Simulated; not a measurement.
# C₃H₁₁BO₂: one molecule under many settings, part 2 of 2

Gaussian basis; the settings change from run to run. The steps go on from the part before.

## 7. BLYP/pcseg-2

Set apart from the defaults: D3(BJ) dispersion, high accuracy.

Input file in.yaml:

```yaml
crystal:
  periodic: [false, false, false]
  atoms:
    - {symbol: C, position_ang: [-0.142282, -1.706972, 0.840725]}
    - {symbol: O, position_ang: [-0.134690, -0.315456, 0.581284]}
    - {symbol: B, position_ang: [0.195810, 0.210688, -0.636837]}
    - {symbol: C, position_ang: [0.584310, -0.729545, -1.836029]}
    - {symbol: C, position_ang: [0.160172, 1.772511, -0.748074]}
    - {symbol: O, position_ang: [-0.704670, 1.189149, 2.952092]}
    - {symbol: H, position_ang: [0.839145, -2.148568, 0.651373]}
    - {symbol: H, position_ang: [-0.885872, -2.217123, 0.223080]}
    - {symbol: H, position_ang: [-0.396962, -1.844372, 1.891493]}
    - {symbol: H, position_ang: [0.770261, -0.180122, -2.759689]}
    - {symbol: H, position_ang: [-0.194189, -1.474241, -2.036161]}
    - {symbol: H, position_ang: [1.490306, -1.301685, -1.602563]}
    - {symbol: H, position_ang: [1.117815, 2.150021, -1.122797]}
    - {symbol: H, position_ang: [-0.065320, 2.275756, 0.193785]}
    - {symbol: H, position_ang: [-0.583713, 2.077564, -1.493434]}
    - {symbol: H, position_ang: [-0.470981, 0.734219, 2.129905]}
    - {symbol: H, position_ang: [-1.598138, 1.507678, 2.811847]}
basis:
  gaussian: {orbitals: pcseg-2}
hamiltonian: {xc: {name: BLYP}, dispersion: d3bj}
accuracy: high
output: {forces: true}
```

Command:

```bash
dft run in.yaml --threads 4 --pin off --events-out ev --progress --plain --max-ram 11315MiB
```

Log, cut to the lines that bear on the results:

```text
Functional definition: BLYP
  name "BLYP"
  cite "Becke, Phys. Rev. A 38, 3098 (1988) doi:10.1103/PhysRevA.38.3098"
  cite "Lee, Yang & Parr, Phys. Rev. B 37, 785 (1988) doi:10.1103/PhysRevB.37.785"
[...]
6313 factors; integrals over basis functions are off by at most 8.3e-8 eV
[...]
mean field -8063.01480522 eV, -296.3103287841 hartree, gradient 6.9e-8 eV, S^2 0.000000; 0 other end points of the search recorded, 0 dependent functions left out
[...]
reference -8063.01488030 eV, -296.3103315432 hartree; 25, 25 occupied and 309, 309 virtual orbitals, 6313 factors
Total energy: -8063.62466237 eV, -296.3327406209 hartree
Atom 0 at    -0.142282    -1.706972     0.840725 Å, force    -0.028377    -0.688449     0.221745 eV/Å
Atom 1 at    -0.134690    -0.315456     0.581284 Å, force    -0.079632     0.582987     0.226807 eV/Å
[...]
Atom 7 at    -0.885872    -2.217123     0.223080 Å, force    -0.094784    -0.085753    -0.077579 eV/Å
Atom 8 at    -0.396962    -1.844372     1.891493 Å, force    -0.034071    -0.039324     0.131803 eV/Å
Atom 9 at     0.770261    -0.180122    -2.759689 Å, force     0.029627     0.059716    -0.134619 eV/Å
Atom 10 at    -0.194189    -1.474241    -2.036161 Å, force    -0.092902    -0.111283    -0.046574 eV/Å
Atom 11 at     1.490306    -1.301685    -1.602563 Å, force     0.124615    -0.091341     0.010630 eV/Å
Atom 12 at     1.117815     2.150021    -1.122797 Å, force     0.131536     0.076770    -0.056943 eV/Å
Atom 13 at    -0.065320     2.275756     0.193785 Å, force    -0.031580     0.085257     0.112700 eV/Å
Atom 14 at    -0.583713     2.077564    -1.493434 Å, force    -0.103667     0.067236    -0.106898 eV/Å
Atom 15 at    -0.470981     0.734219     2.129905 Å, force     0.093831    -0.222725    -0.434158 eV/Å
Atom 16 at    -1.598138     1.507678     2.811847 Å, force    -0.482668     0.175479    -0.076932 eV/Å
Dipole moment:    -0.142519    -0.388910    -0.510355 e Å
```

Wall time 35 s (4 threads of Arm Neoverse V2, shared host); peak memory 3.5 GiB.

Largest force 0.724 eV/Å, dipole 3.16 D.

## 8. r2SCAN0/6-31++G**

Set apart from the defaults: charge +1, multiplicity 2, a point charge of -1.00 e beside it, high accuracy.

in.yaml, as its differences from that of step 7:

```diff
@@ -21,4 +21,6 @@
 basis:
-  gaussian: {orbitals: pcseg-2}
-hamiltonian: {xc: {name: BLYP}, dispersion: d3bj}
+  gaussian: {orbitals: "6-31++G**", point_charges: [{charge: -1.00, position_ang: [5.444, 0.493, 0.129]}]}
+total_charge: 1
+magnetization: {spin_polarized: true, initial_magnetization: 1}
+hamiltonian: {xc: {name: r2SCAN0}}
 accuracy: high
```

The command is unchanged.

Log, cut to the lines that bear on the results:

```text
Functional definition: r2SCAN0
  name "r2SCAN0"
  cite "Bursch, Neugebauer, Ehlert & Grimme, J. Chem. Phys. 156, 134105 (2022) doi:10.1063/5.0086040"
  cite "Furness, Kaplan, Ning, Perdew & Sun, J. Phys. Chem. Lett. 11, 8208 (2020) doi:10.1021/acs.jpclett.0c02405"
  cite "Furness, Kaplan, Ning, Perdew & Sun, J. Phys. Chem. Lett. 11, 9248 (2020) doi:10.1021/acs.jpclett.0c03077"
  parent r2scan
[...]
4018 factors; integrals over basis functions are off by at most 1.0e-8 eV
[...]
mean field -8049.77358855 eV, -295.8237230465 hartree, gradient 4.0e-8 eV, S^2 0.756673; 4 other end points of the search recorded, 0 dependent functions left out
[...]
reference -8049.77359653 eV, -295.8237233399 hartree; 25, 24 occupied and 155, 156 virtual orbitals, 4018 factors
Total energy: -8049.77359653 eV, -295.8237233399 hartree
[...]
Atom 7 at    -0.885872    -2.217123     0.223080 Å, force    -0.099783     0.296447     0.088158 eV/Å
Atom 8 at    -0.396962    -1.844372     1.891493 Å, force     0.040184    -0.043705    -0.058032 eV/Å
Atom 9 at     0.770261    -0.180122    -2.759689 Å, force    -0.021909     0.097265     0.229738 eV/Å
Atom 10 at    -0.194189    -1.474241    -2.036161 Å, force    -0.360839     0.323426     0.373181 eV/Å
Atom 11 at     1.490306    -1.301685    -1.602563 Å, force     0.165796     0.444292     0.526048 eV/Å
Atom 12 at     1.117815     2.150021    -1.122797 Å, force     0.021371    -0.238786     0.077319 eV/Å
Atom 13 at    -0.065320     2.275756     0.193785 Å, force     0.005714    -0.548750     0.400659 eV/Å
Atom 14 at    -0.583713     2.077564    -1.493434 Å, force     0.054063    -0.231572     0.020211 eV/Å
Atom 15 at    -0.470981     0.734219     2.129905 Å, force     0.106748    -0.247159     0.210162 eV/Å
Atom 16 at    -1.598138     1.507678     2.811847 Å, force    -0.158778     0.104642     0.164626 eV/Å
Dipole moment:     0.063441    -0.222513    -0.776424 e Å
```

It took 57 s on 4 threads of Arm Neoverse V2, shared host; peak memory 1.6 GiB.

Largest force 3.536 eV/Å, ⟨S²⟩ 0.757.

## 9. r2SCANh/6-31++G**

Options: density fitting with def2-universal-jkfit, D3(BJ) with three-body dispersion.

in.yaml, as its differences from that of step 8:

```diff
@@ -21,7 +21,4 @@
 basis:
-  gaussian: {orbitals: "6-31++G**", point_charges: [{charge: -1.00, position_ang: [5.444, 0.493, 0.129]}]}
-total_charge: 1
-magnetization: {spin_polarized: true, initial_magnetization: 1}
-hamiltonian: {xc: {name: r2SCAN0}}
-accuracy: high
+  gaussian: {orbitals: "6-31++G**", fitting: {mean_field: def2-universal-jkfit}}
+hamiltonian: {xc: {name: r2SCANh}, dispersion: d3bjatm}
 output: {forces: true}
```

Launched as before.

Log, cut to the lines that bear on the results:

```text
Functional definition: r2SCANh
  name "r2SCANh"
  cite "Bursch, Neugebauer, Ehlert & Grimme, J. Chem. Phys. 156, 134105 (2022) doi:10.1063/5.0086040"
  cite "Furness, Kaplan, Ning, Perdew & Sun, J. Phys. Chem. Lett. 11, 8208 (2020) doi:10.1021/acs.jpclett.0c02405"
  cite "Furness, Kaplan, Ning, Perdew & Sun, J. Phys. Chem. Lett. 11, 9248 (2020) doi:10.1021/acs.jpclett.0c03077"
  parent r2scan
[...]
652 factors; integrals over basis functions are off by at most 2.1e-1 eV
[...]
mean field -8058.15801673 eV, -296.1318450990 hartree, gradient 6.9e-5 eV, S^2 0.000000; 0 other end points of the search recorded, 0 dependent functions left out
[...]
reference -8058.15805005 eV, -296.1318463238 hartree; 25, 25 occupied and 155, 155 virtual orbitals, 652 factors
Total energy: -8058.25218849 eV, -296.1353058475 hartree
[...]
Atom 7 at    -0.885872    -2.217123     0.223080 Å, force    -0.019721     0.002672    -0.017321 eV/Å
Atom 8 at    -0.396962    -1.844372     1.891493 Å, force    -0.003215     0.012656     0.017098 eV/Å
Atom 9 at     0.770261    -0.180122    -2.759689 Å, force     0.008012     0.010274    -0.032531 eV/Å
Atom 10 at    -0.194189    -1.474241    -2.036161 Å, force    -0.008248    -0.024468    -0.015715 eV/Å
Atom 11 at     1.490306    -1.301685    -1.602563 Å, force     0.018527    -0.019005    -0.008549 eV/Å
Atom 12 at     1.117815     2.150021    -1.122797 Å, force     0.016730     0.016102    -0.007954 eV/Å
Atom 13 at    -0.065320     2.275756     0.193785 Å, force    -0.005037     0.026089     0.026841 eV/Å
Atom 14 at    -0.583713     2.077564    -1.493434 Å, force    -0.012565     0.014277    -0.016216 eV/Å
Atom 15 at    -0.470981     0.734219     2.129905 Å, force     0.025433    -0.024606    -0.061504 eV/Å
Atom 16 at    -1.598138     1.507678     2.811847 Å, force    -0.059577     0.029232     0.004166 eV/Å
Dipole moment:    -0.160582    -0.407720    -0.570995 e Å
```

It took 3.7 s on 4 threads of Arm Neoverse V2, shared host.

Largest force 0.308 eV/Å, dipole 3.46 D.

## 10. r2SCAN0/6-31G*

This run has atoms shaken by 0.15 Å, D3(BJ) dispersion.

Input file in.yaml:

```yaml
crystal:
  periodic: [false, false, false]
  atoms:
    - {symbol: C, position_ang: [0.293593, -1.645449, 1.050490]}
    - {symbol: O, position_ang: [-0.258939, -0.239488, 0.514274]}
    - {symbol: B, position_ang: [0.200424, 0.184410, -0.524911]}
    - {symbol: C, position_ang: [0.514371, -0.602838, -2.066318]}
    - {symbol: C, position_ang: [0.073407, 1.709787, -0.711993]}
    - {symbol: O, position_ang: [-0.970336, 1.026376, 2.830178]}
    - {symbol: H, position_ang: [0.815364, -2.258805, 0.407682]}
    - {symbol: H, position_ang: [-0.964518, -2.297346, 0.259711]}
    - {symbol: H, position_ang: [-0.460900, -1.791275, 2.012444]}
    - {symbol: H, position_ang: [0.886344, 0.140625, -2.626185]}
    - {symbol: H, position_ang: [-0.281501, -1.206400, -1.986294]}
    - {symbol: H, position_ang: [1.487718, -1.210120, -1.553938]}
    - {symbol: H, position_ang: [1.081383, 2.243290, -1.237418]}
    - {symbol: H, position_ang: [-0.308519, 2.210604, 0.240135]}
    - {symbol: H, position_ang: [-0.472317, 1.954354, -1.641149]}
    - {symbol: H, position_ang: [-0.410057, 0.924432, 1.992368]}
    - {symbol: H, position_ang: [-1.583517, 1.544361, 2.841809]}
basis:
  gaussian: {orbitals: "6-31G*"}
hamiltonian: {xc: {name: r2SCAN0}, dispersion: d3bj}
output: {forces: true}
```

The command is unchanged.

Log, cut to the lines that bear on the results:

```text
Warning: the engine holds no damping parameters fitted to this dispersion correction and functional, so the run takes those fitted to r2scan0 beside the three-body term, which d3bj leaves out (hamiltonian.dispersion, under Limitations)
Functional definition: r2SCAN0
  name "r2SCAN0"
  cite "Bursch, Neugebauer, Ehlert & Grimme, J. Chem. Phys. 156, 134105 (2022) doi:10.1063/5.0086040"
  cite "Furness, Kaplan, Ning, Perdew & Sun, J. Phys. Chem. Lett. 11, 8208 (2020) doi:10.1021/acs.jpclett.0c02405"
  cite "Furness, Kaplan, Ning, Perdew & Sun, J. Phys. Chem. Lett. 11, 9248 (2020) doi:10.1021/acs.jpclett.0c03077"
  parent r2scan
[...]
1173 factors; integrals over basis functions are off by at most 1.3e-3 eV
[...]
mean field -8047.67827275 eV, -295.7467216112 hartree, gradient 3.2e-5 eV, S^2 0.000000; 0 other end points of the search recorded, 0 dependent functions left out
[...]
reference -8047.67827889 eV, -295.7467218369 hartree; 25, 25 occupied and 87, 87 virtual orbitals, 1173 factors
[...]
Atom 6 at     0.815364    -2.258805     0.407682 Å, force     2.253803    -0.849168    -0.945770 eV/Å
Atom 7 at    -0.964518    -2.297346     0.259711 Å, force     2.726009     0.784768     1.893980 eV/Å
Atom 8 at    -0.460900    -1.791275     2.012444 Å, force     3.344272     0.178048    -2.238161 eV/Å
Atom 9 at     0.886344     0.140625    -2.626185 Å, force     0.469814     2.136490    -3.013138 eV/Å
Atom 10 at    -0.281501    -1.206400    -1.986294 Å, force    -3.064626    -2.314625    -1.525301 eV/Å
Atom 11 at     1.487718    -1.210120    -1.553938 Å, force    -2.283567     1.031087    -2.136264 eV/Å
Atom 12 at     1.081383     2.243290    -1.237418 Å, force    -1.996033    -1.419248     2.393167 eV/Å
Atom 13 at    -0.308519     2.210604     0.240135 Å, force     0.636254     0.051918    -1.663279 eV/Å
Atom 14 at    -0.472317     1.954354    -1.641149 Å, force    -0.983682    -0.236183     0.799427 eV/Å
Atom 15 at    -0.410057     0.924432     1.992368 Å, force    -2.200821     0.727305     1.819539 eV/Å
Atom 16 at    -1.583517     1.544361     2.841809 Å, force   -11.064000     9.826523    -0.852891 eV/Å
Dipole moment:     0.029202    -0.253255    -0.186495 e Å
```

Wall time 2.8 s (4 threads of Arm Neoverse V2, shared host).

Largest force 16.910 eV/Å, dipole 1.52 D.

## 11. The runs in one table

```tsv
level	charge	multiplicity	geometry	functions	energy (eV)	time
PBE-QIDH/aug-cc-pVTZ	0	1	scaled	529	-8050.980	15 s
wB97M-V/cc-pVDZ	0	1	shaken	139	-8049.410	10 s
HF/aug-pcseg-2	0	1	relaxed	529	-8016.236	21 s
PBE0-DH/6-31++G**	0	1	shaken	180	-8009.044	7 s
B3LYP5/ANO-RCC-VTZP	0	3	relaxed	334	-8059.872	44 s
BLYP/pcseg-2	0	1	relaxed	334	-8063.625	35 s
r2SCAN0/6-31++G**	1	2	relaxed, point charge	180	-8049.774	57 s
r2SCANh/6-31++G**	0	1	relaxed	180	-8058.252	3.7 s
r2SCAN0/6-31G*	0	1	shaken	112	-8047.790	2.8 s
```

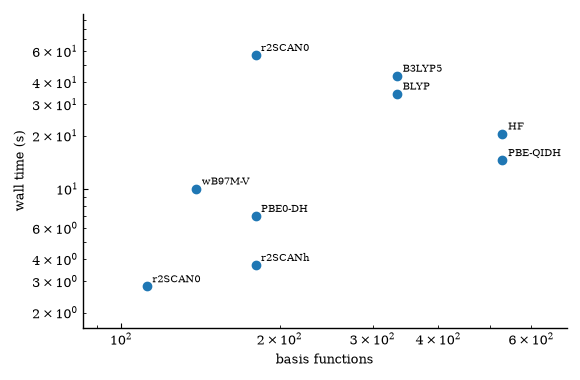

Wall time against the number of basis functions (shared host).

## 12. Outcome

What follows sums up all 2 parts.

```
                                         quantity                    value
                                             runs                        9
                                         quickest    r2SCAN0/6-31G*, 2.8 s
                                          slowest  r2SCAN0/6-31++G**, 57 s
spread of total energies, same state and geometry                  47.4 eV
                  dipole, same state and geometry           3.16 to 3.46 D
```

In words: Run time spans a factor of 20, from r2SCAN0/6-31G* to r2SCAN0/6-31++G**. The jobs differ in tasks and options as well as level. The totals spread over 47 eV; they can't be compared across methods or bases. At the PBE0-D4/def2-TZVP geometry and in the same state, the sound runs without point charges leave forces up to 1.43 eV/Å (HF/aug-pcseg-2), against 16.9 eV/Å where the atoms were moved. At that geometry and state the dipole changes by 10 % between the lowest and highest value.
